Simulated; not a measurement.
Geometry relaxation of CHSi8 (part 1 of 3)

- system: CHSi8 (slab, 10 atoms in the cell)
- method: DFT PBE, scalar-relativistic, plane waves, PAW, PAW set soft_1, spin-polarised

The structure derives from a Materials Project entry. The input holds or restrains some coordinates. Forces given for the steps count only the free coordinates. Figures and captions count atoms from 1; the log counts them from 0 in places.

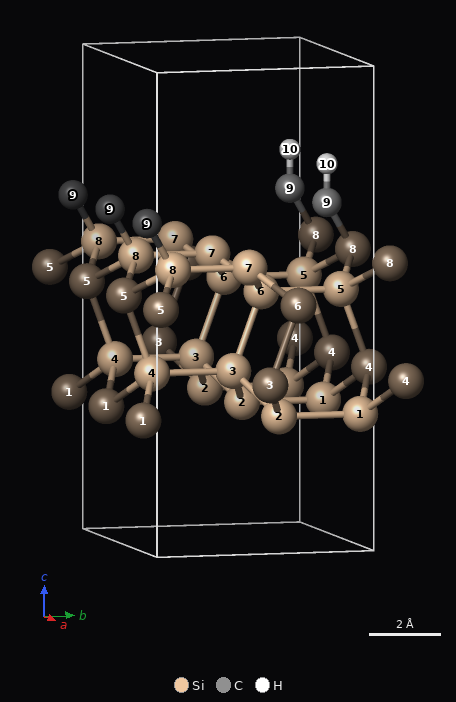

**Figure 1.** The input geometry (ball-and-stick view of the 2 × 1 repeat of the cell, with the vacuum cut short, seen slightly off an axis; neighbours outside the cell are drawn fainter; atoms are numbered from 1 in the order of the input). An atom can appear more than once, as a periodic image.

**Results in brief**

| quantity | value |
| --- | --- |
| outcome | converged under the restraints of the input |
| electrons treated | 37 |
| free energy | −5346.1914 eV |
| work function, top face | 4.36 eV |
| work function, bottom face | 4.77 eV |
| Fermi energy | −0.974 eV |
| gap on the k-point mesh | none (metallic) |
| net moment of the cell | 1.07 μB |
| integrated absolute moment | 2.50 μB |
| final volume | 511.11 Å³ |
| work function (upper face) | 4.36 eV |
| largest force (length of the vector) at the end, held atoms and coordinates included | 1.333 eV/Å |
| hardware | 2 threads of Arm Neoverse N1, 98 GiB of memory available, shared host |
| wall time | 3.9 min (CPU time 7.7 min) |
| peak memory | 0.85 GiB |

The program warns: the exchange-correlation potential is rough where the density is thin.

**Input**
```yaml
crystal:
  lattice:
    - [3.8510822046, 0.0, 0.0]
    - [0.0, 6.3646810974, 0.0]
    - [0.0, 0.0, 20.8525435355]
  atoms:
    - { symbol: Si, position: [0.0, 0.9370679271, 0.1918231219] }
    - { symbol: Si, position: [0.0, 0.5629320729, 0.1918231219] }
    - { symbol: Si, position: [0.5, 0.4370679271, 0.2451361229] }
    - { symbol: Si, position: [0.5, 0.0629320729, 0.2451361229] }
    - { symbol: Si, position: [0.5, 0.93330447, 0.3524323327] }
    - { symbol: Si, position: [0.5, 0.56669553, 0.3524323327] }
    - { symbol: Si, position: [0.0, 0.4259907568, 0.3957571661] }
    - { symbol: Si, position: [0.0, 0.0740092432, 0.3957571661] }
    - { symbol: C, position: [0.1666666667, 0.9259907568, 0.4637283805], spin: 1.0 }
    - { symbol: H, position: [0.1666666667, 0.9259907568, 0.516479739] }
basis:
  ecutwfc: 420
kpoints:
  mp_grid: { grid: [7, 4, 1] }
hamiltonian:
  xc: pbe
  pseudopotentials: { kind: paw, paw: { folder: soft_1 } }
scf:
  occupations: { method: gaussian, width: 0.05 }
output:
  forces: true
  eigenvalues: true
  populations: true
  write_density: true
  write_potential: true
  elf: true
  volumetric_format: npy
magnetization:
  spin_polarized: true
relax:
  adjacent_minimum: "off"
  f_tol: 0.025
  max_steps: 16
  constraints: [{ sites: [0, 1, 2, 3, 4, 5, 6, 7] }, { sites: [8, 9], fix: xy }]
efield:
  axis: 3
  dipole_correction: true
  ramp_width: 0.04
```

Launch command:
```bash
dft run input.yaml --threads 2 --pin off --max-ram 6144MiB --backend cpu --events-out ev --progress --plain --runs-dir out
```

**The program's output**
```
Engine: dft, aarch64-unknown-linux-gnu
Pseudopotentials: kind: paw
Pseudopotential: Si, paw, valence charge 4, recommended cutoff 420 eV (normal), [file]
Pseudopotential: C, paw, valence charge 4, recommended cutoff 420 eV (normal), [file]
Pseudopotential: H, paw, valence charge 1, recommended cutoff 420 eV (normal), [file]
Functional definition: PBE
  parameter kappa = 0.804
  parameter beta = 0.06672455060314922
  exchange = pbe_x(kappa = kappa, mu = beta*pi^2/3)
  correlation = pbe_c(beta = beta)
Crystal: 10 atoms, lattice volume = 511.115 Å³
Basis set: ecut = 420 eV, 10001 PW (Γ), exchange–correlation on 54×90×288 points (8 copies of the dense FFT grid, shifted against one another)
Bands: 29, of which v1, the nominal top of the filled ones, is band 19 counted from 1 (18 counted from 0)
Symmetry: 1 space group operations
k-points: 15 of 28 (time reversal used)
Non-local potential: Si, projectors of the file, l = 0: 2, l = 1: 2, l = 2: 1
Non-local potential: C, projectors of the file, l = 0: 2, l = 1: 2, l = 2: 1
Non-local potential: H, projectors of the file, l = 0: 2, l = 1: 1
PAW form: soft (Blöchl's): semilocal exchange-correlation on the pseudo side does not see the compensation charge
PAW one-centre angular grid: Si, 110 points (default); XC on 64 Gauss nodes
PAW one-centre angular grid: C, 110 points (default); XC on 64 Gauss nodes
PAW one-centre angular grid: H, 110 points (default); XC on 64 Gauss nodes
Initial density: superposition of atomic densities (neutral atoms: chi_scale 0, normalization atom)
Starting moments: Σ|m| = 1 μB on 1 of 10 sites
Initial wavefunctions: pseudopotential atomic-orbital guess
Functional: x = pbe(κ = 0.804, μ = 0.2195149727645171), c = pbe(β = 0.06672455060314922)
SCF iter   1: F=—  HF=-5349.214657 eV  |F-HF|=—  |Δ(HF+E_count)|=         —  Δρ=2.71e-2 (↑1.92e-2 ↓2.71e-2)  dr2=3.04e1  dr2_m=1.35e-1  M=0.383 μB ∫|m|=0.582 μB  β_m=0.30  ethr=3.10e-3  p=-0.000 e·Å  D=-3.52e-7 V/Å  ΔV_dip=0.00 eV  dr2_dipole=5.86e0  V_vac-E_F(+/−)=6.71/6.71 eV  ⟨swp⟩=10.2  Hψ=6554  notcnv=0  defer=27
efield: sawtooth ramp at fractional position 0.8342 (placed from the atoms, in the widest stretch of the axis that holds none; the zero of the levels goes with the place), width 0.0400; the density the first Hamiltonian is built on has a dipole p = -0.000 e·Å; the dipole correction subtracts the counter field D = -3.52e-7 V/Å, which shifts the + side's vacuum level by +0.00 eV against the − side's; the planar-averaged density in the ramp window peaks in size at 5.3e-7 e/Å³
preconditioner: auto → LDOS  [metal: Δε(μ)=0.025 eV  Ē_g=8.102 eV  σ=0.050 eV  W_gap=0.26  n_scr=38 (ndim 8)  ℏωp=10.0 eV  f_vac=0.536  D(μ)=4.34/eV (n_scr^D=18)]
spin=Collinear: LDOS preconditioning applied to the charge; magnetization (m = ρ↑ − ρ↓) channel mixes plain (no charge-response kernel on spin).
SCF iter   2: F=—  HF=-5347.247796 eV  |F-HF|=—  |Δ(HF+E_count)|=    1.97e0  Δρ=1.64e-2 (↑1.35e-2 ↓1.64e-2)  dr2=1.22e1  dr2_m=3.58e-2  M=0.470 μB ∫|m|=0.717 μB  β_m=0.30  ethr=3.10e-3  p=0.018 e·Å  D=6.30e-3 V/Å  ΔV_dip=-0.13 eV  dr2_dipole=2.29e0  V_vac-E_F(+/−)=6.07/6.20 eV  ⟨swp⟩=3.1  Hψ=1902  notcnv=0  defer=128  κ⁻¹=1.0e0(r=1)
SCF iter   3: F=—  HF=-5346.121394 eV  |F-HF|=—  |Δ(HF+E_count)|=    1.13e0  Δρ=5.61e-3 (↑5.61e-3 ↓5.18e-3)  dr2=1.46e0  dr2_m=2.48e-2  M=0.793 μB ∫|m|=0.960 μB  β_m=1.00  ethr=3.10e-3  p=0.041 e·Å  D=1.45e-2 V/Å  ΔV_dip=-0.30 eV  dr2_dipole=2.08e-1  V_vac-E_F(+/−)=4.86/5.17 eV  ⟨swp⟩=3.2  Hψ=1653  notcnv=0  defer=128  κ⁻¹=5.9e-3(r=2)
SCF iter   4: F=—  HF=-5346.131326 eV  |F-HF|=—  |Δ(HF+E_count)|=   9.93e-3  Δρ=4.58e-3 (↑4.58e-3 ↓3.41e-3)  dr2=4.59e-1  dr2_m=2.35e-2  M=1.081 μB ∫|m|=1.359 μB  β_m=1.00  ethr=3.10e-3  p=0.040 e·Å  D=1.42e-2 V/Å  ΔV_dip=-0.30 eV  dr2_dipole=1.26e-2  V_vac-E_F(+/−)=5.08/5.38 eV  ⟨swp⟩=1.8  Hψ=1185  notcnv=0  defer=115  κ⁻¹=3.1e-3(r=3)
SCF iter   5: F=—  HF=-5346.113136 eV  |F-HF|=—  |Δ(HF+E_count)|=   1.82e-2  Δρ=2.45e-3 (↑2.26e-3 ↓2.45e-3)  dr2=6.89e-2  dr2_m=1.86e-2  M=1.225 μB ∫|m|=1.700 μB  β_m=1.00  ethr=1.24e-3  p=0.050 e·Å  D=1.77e-2 V/Å  ΔV_dip=-0.37 eV  dr2_dipole=4.46e-4  V_vac-E_F(+/−)=4.70/5.06 eV  ⟨swp⟩=3.1  Hψ=1490  notcnv=0  defer=117  κ⁻¹=4.4e-4(r=4)
SCF iter   6: F=—  HF=-5346.149011 eV  |F-HF|=—  |Δ(HF+E_count)|=   3.59e-2  Δρ=2.27e-3 (↑1.44e-3 ↓2.27e-3)  dr2=7.16e-2  dr2_m=1.01e-2  M=1.302 μB ∫|m|=1.971 μB  β_m=1.00  ethr=1.86e-4  p=0.048 e·Å  D=1.69e-2 V/Å  ΔV_dip=-0.35 eV  dr2_dipole=8.91e-3  V_vac-E_F(+/−)=4.57/4.92 eV  ⟨swp⟩=3.3  Hψ=1529  notcnv=0  defer=117  κ⁻¹=1.8e-4(r=5)
SCF iter   7: F=—  HF=-5346.165339 eV  |F-HF|=—  |Δ(HF+E_count)|=   1.63e-2  Δρ=1.29e-3 (↑6.33e-4 ↓1.29e-3)  dr2=2.95e-2  dr2_m=3.51e-3  M=1.283 μB ∫|m|=2.146 μB  β_m=1.00  ethr=1.86e-4  p=0.044 e·Å  D=1.56e-2 V/Å  ΔV_dip=-0.33 eV  dr2_dipole=6.90e-3  V_vac-E_F(+/−)=4.51/4.83 eV  ⟨swp⟩=2.5  Hψ=1394  notcnv=0  defer=114  κ⁻¹=4.4e-5(r=6)
SCF iter   8: F=—  HF=-5346.174180 eV  |F-HF|=—  |Δ(HF+E_count)|=   8.84e-3  Δρ=8.63e-4 (↑3.99e-4 ↓8.63e-4)  dr2=1.59e-2  dr2_m=1.41e-3  M=1.239 μB ∫|m|=2.271 μB  β_m=1.20  ethr=7.98e-5  p=0.046 e·Å  D=1.64e-2 V/Å  ΔV_dip=-0.34 eV  dr2_dipole=3.10e-3  V_vac-E_F(+/−)=4.48/4.82 eV  ⟨swp⟩=2.0  Hψ=979  notcnv=0  defer=114
Mixer restart at iter 8: flushing history
spin-set hold released at iteration 8 (site moments contracting): the magnetisation degrees of freedom join the quasi-Newton model from the next iteration; the mixer history was flushed
SCF iter   9: F=—  HF=-5346.179856 eV  |F-HF|=—  |Δ(HF+E_count)|=   5.68e-3  Δρ=5.49e-4 (↑3.14e-4 ↓5.49e-4)  dr2=8.61e-3  dr2_m=4.80e-4  M=1.208 μB ∫|m|=2.384 μB  β_m=0.65  ethr=4.29e-5  p=0.050 e·Å  D=1.76e-2 V/Å  ΔV_dip=-0.37 eV  dr2_dipole=1.37e-3  V_vac-E_F(+/−)=4.44/4.81 eV  ⟨swp⟩=2.5  Hψ=1123  notcnv=0  defer=114
density mixer auto → msr1: a metal under ldos (density of states about μ 0.74 of a free-electron gas's, 38 screened modes)
SCF iter  10: F=—  HF=-5346.183166 eV  |F-HF|=—  |Δ(HF+E_count)|=   3.31e-3  Δρ=3.05e-4 (↑2.73e-4 ↓3.05e-4)  dr2=3.23e-4  dr2_m=3.43e-4  M=1.115 μB ∫|m|=2.623 μB  β_m=0.81  ethr=2.33e-5  p=0.059 e·Å  D=2.10e-2 V/Å  ΔV_dip=-0.44 eV  dr2_dipole=5.71e-6  V_vac-E_F(+/−)=4.33/4.77 eV  ⟨swp⟩=2.6  Hψ=1607  notcnv=0  defer=114
SCF iter  11: F=—  HF=-5346.184021 eV  |F-HF|=—  |Δ(HF+E_count)|=   8.55e-4  Δρ=1.99e-4 (↑1.01e-4 ↓1.99e-4)  dr2=7.02e-4  dr2_m=9.14e-5  M=1.114 μB ∫|m|=2.601 μB  β_m=0.81  ethr=8.74e-7  p=0.060 e·Å  D=2.14e-2 V/Å  ΔV_dip=-0.45 eV  dr2_dipole=2.17e-4  V_vac-E_F(+/−)=4.33/4.78 eV  ⟨swp⟩=2.1  Hψ=1455  notcnv=0  defer=111
SCF iter  12: F=—  HF=-5346.184185 eV  |F-HF|=—  |Δ(HF+E_count)|=   1.64e-4  Δρ=6.51e-5 (↑6.20e-5 ↓6.51e-5)  dr2=3.71e-4  dr2_m=6.07e-6  M=1.131 μB ∫|m|=2.551 μB  β_m=0.86  ethr=8.74e-7  p=0.059 e·Å  D=2.08e-2 V/Å  ΔV_dip=-0.43 eV  dr2_dipole=1.20e-4  V_vac-E_F(+/−)=4.34/4.78 eV  ⟨swp⟩=2.0  Hψ=1329  notcnv=0  defer=114
SCF iter  13: F=—  HF=-5346.184168 eV  |F-HF|=—  |Δ(HF+E_count)|=   1.69e-5  Δρ=5.15e-5 (↑5.15e-5 ↓4.58e-5)  dr2=1.87e-4  dr2_m=4.86e-6  M=1.132 μB ∫|m|=2.548 μB  β_m=0.92  ethr=8.74e-7  p=0.058 e·Å  D=2.07e-2 V/Å  ΔV_dip=-0.43 eV  dr2_dipole=6.64e-5  V_vac-E_F(+/−)=4.35/4.78 eV  ⟨swp⟩=1.0  Hψ=783  notcnv=0  defer=114
SCF iter  14: F=—  HF=-5346.184174 eV  |F-HF|=—  |Δ(HF+E_count)|=   5.28e-6  Δρ=3.04e-5 (↑3.04e-5 ↓2.44e-5)  dr2=1.31e-5  dr2_m=2.79e-6  M=1.131 μB ∫|m|=2.553 μB  β_m=0.91  ethr=4.22e-8  p=0.058 e·Å  D=2.04e-2 V/Å  ΔV_dip=-0.43 eV  dr2_dipole=2.32e-6  V_vac-E_F(+/−)=4.35/4.77 eV  ⟨swp⟩=25.2  Hψ=10873  notcnv=0
SCF iter  15: F=—  HF=-5346.184195 eV  |F-HF|=—  |Δ(HF+E_count)|=   2.09e-5  Δρ=1.65e-5 (↑1.65e-5 ↓1.59e-5)  dr2=2.08e-6  dr2_m=1.06e-6  M=1.126 μB ∫|m|=2.561 μB  β_m=0.95  ethr=3.55e-8  p=0.058 e·Å  D=2.04e-2 V/Å  ΔV_dip=-0.43 eV  dr2_dipole=1.25e-7  V_vac-E_F(+/−)=4.35/4.77 eV  ⟨swp⟩=16.8  Hψ=8570  notcnv=0
SCF iter  16: F=-5346.184205 eV  HF=-5346.184205 eV  |F-HF|=3.64e-7  |Δ(HF+E_count)|=   1.03e-5  Δρ=9.48e-6 (↑9.48e-6 ↓8.08e-6)  dr2=1.23e-6  dr2_m=2.58e-7  M=1.122 μB ∫|m|=2.569 μB  ethr=5.63e-9  p=0.058 e·Å  D=2.05e-2 V/Å  ΔV_dip=-0.43 eV  dr2_dipole=1.66e-7  V_vac-E_F(+/−)=4.35/4.77 eV  ⟨swp⟩=16.3  Hψ=8420  notcnv=0
SCF 1 converged in 16 iterations: F = -5346.184205 eV  dr2 = 1.23e-6
  greatest PAW one-centre occupation: 0.704 electrons in one spin orbital (limit 2), on the C atom at site 8 (counted from 0), in its partial waves of l = 0
relax step   1: F+E_penalty+E_count = -5346.18420464 eV  Δ(F+E_penalty+E_count) = +0.000e0 eV  max|allowed force component| = 2.127e-1 eV/Å  Δτ_max = 0.0000 Å  (16 SCF iters, dr2 threshold 1.56e-5 eV, accepted)
Initial density: handed on by an earlier stage of this run
Starting moments: Σ|m| = 1 μB on 1 of 10 sites; this step starts from the density that it was given
Initial wavefunctions: those handed on with the density
iter 1 solved again at ethr=1.72e-5 eV; its pass at ethr=3.10e-3 eV (dr2=6.35e-3 eV) is discarded
SCF iter   1: F=—  HF=-5346.188730 eV  |F-HF|=—  |Δ(HF+E_count)|=         —  Δρ=5.96e-4 (↑3.70e-4 ↓5.96e-4)  dr2=5.54e-3  dr2_m=2.92e-4  M=1.107 μB ∫|m|=2.553 μB  β_m=1.20  ethr=1.72e-5  p=0.058 e·Å  D=2.05e-2 V/Å  ΔV_dip=-0.43 eV  dr2_dipole=5.27e-4  V_vac-E_F(+/−)=4.35/4.78 eV  ⟨swp⟩=1.9  Hψ=2510  notcnv=0  defer=124
efield: sawtooth ramp at fractional position 0.8342 (handed on by an earlier solve), width 0.0400; the density the first Hamiltonian is built on has a dipole p = 0.058 e·Å; the dipole correction subtracts the counter field D = 2.05e-2 V/Å, which shifts the + side's vacuum level by -0.43 eV against the − side's; the planar-averaged density in the ramp window peaks in size at 1.1e-6 e/Å³
preconditioner: auto → LDOS  [metal: Δε(μ)=0.006 eV  Ē_g=7.769 eV  σ=0.050 eV  W_gap=0.07  n_scr=38 (ndim 8)  ℏωp=10.0 eV  f_vac=0.559  D(μ)=2.95/eV (n_scr^D=8)]
spin=Collinear: LDOS preconditioning applied to the charge; magnetization (m = ρ↑ − ρ↓) channel mixes plain (no charge-response kernel on spin).
SCF iter   2: F=—  HF=-5346.188798 eV  |F-HF|=—  |Δ(HF+E_count)|=   6.86e-5  Δρ=3.40e-4 (↑2.70e-4 ↓3.40e-4)  dr2=3.03e-3  dr2_m=1.81e-5  M=1.102 μB ∫|m|=2.546 μB  β_m=0.43  ethr=1.50e-5  p=0.058 e·Å  D=2.05e-2 V/Å  ΔV_dip=-0.43 eV  dr2_dipole=3.50e-4  V_vac-E_F(+/−)=4.35/4.78 eV  ⟨swp⟩=1.5  Hψ=884  notcnv=0  defer=124
density mixer auto → msr1: a metal under ldos (density of states about μ 0.72 of a free-electron gas's, 38 screened modes)
SCF iter   3: F=—  HF=-5346.188125 eV  |F-HF|=—  |Δ(HF+E_count)|=   6.73e-4  Δρ=2.12e-4 (↑2.12e-4 ↓1.67e-4)  dr2=2.03e-4  dr2_m=1.43e-4  M=1.099 μB ∫|m|=2.540 μB  β_m=0.67  ethr=8.18e-6  p=0.058 e·Å  D=2.05e-2 V/Å  ΔV_dip=-0.43 eV  dr2_dipole=3.45e-5  V_vac-E_F(+/−)=4.35/4.77 eV  ⟨swp⟩=2.2  Hψ=1246  notcnv=0  defer=124
SCF iter   4: F=—  HF=-5346.188442 eV  |F-HF|=—  |Δ(HF+E_count)|=   3.18e-4  Δρ=3.59e-5 (↑3.39e-5 ↓3.59e-5)  dr2=1.42e-5  dr2_m=1.95e-6  M=1.104 μB ∫|m|=2.547 μB  β_m=0.68  ethr=5.49e-7  p=0.057 e·Å  D=2.01e-2 V/Å  ΔV_dip=-0.42 eV  dr2_dipole=1.45e-6  V_vac-E_F(+/−)=4.35/4.77 eV  ⟨swp⟩=2.0  Hψ=1298  notcnv=0  defer=124
SCF iter   5: F=—  HF=-5346.188447 eV  |F-HF|=—  |Δ(HF+E_count)|=   4.44e-6  Δρ=2.19e-5 (↑1.15e-5 ↓2.19e-5)  dr2=7.25e-6  dr2_m=1.05e-6  M=1.104 μB ∫|m|=2.548 μB  β_m=0.84  ethr=7.65e-9  p=0.057 e·Å  D=2.02e-2 V/Å  ΔV_dip=-0.42 eV  dr2_dipole=2.33e-6  V_vac-E_F(+/−)=4.35/4.77 eV  ⟨swp⟩=20.5  Hψ=8909  notcnv=0
SCF iter   6: F=—  HF=-5346.188450 eV  |F-HF|=—  |Δ(HF+E_count)|=   3.45e-6  Δρ=1.32e-5 (↑5.96e-6 ↓1.32e-5)  dr2=3.31e-6  dr2_m=2.80e-7  M=1.104 μB ∫|m|=2.550 μB  β_m=0.70  ethr=1.96e-8  p=0.057 e·Å  D=2.02e-2 V/Å  ΔV_dip=-0.42 eV  dr2_dipole=7.22e-7  V_vac-E_F(+/−)=4.35/4.77 eV  ⟨swp⟩=2.6  Hψ=1281  notcnv=0
SCF iter   7: F=-5346.188451 eV  HF=-5346.188451 eV  |F-HF|=1.97e-7  |Δ(HF+E_count)|=   7.45e-7  Δρ=5.00e-6 (↑2.32e-6 ↓5.00e-6)  dr2=3.27e-7  dr2_m=5.01e-8  M=1.104 μB ∫|m|=2.550 μB  ethr=7.65e-9  p=0.057 e·Å  D=2.03e-2 V/Å  ΔV_dip=-0.42 eV  dr2_dipole=7.29e-8  V_vac-E_F(+/−)=4.35/4.77 eV  ⟨swp⟩=15.7  Hψ=7487  notcnv=0
SCF 2 converged in 7 iterations: F = -5346.188451 eV  dr2 = 3.27e-7
relax step   2: F+E_penalty+E_count = -5346.18845092 eV  Δ(F+E_penalty+E_count) = -4.246e-3 eV  max|allowed force component| = 1.576e-1 eV/Å  Δτ_max = 0.0174 Å  (7 SCF iters, dr2 threshold 2.83e-6 eV, accepted)
```
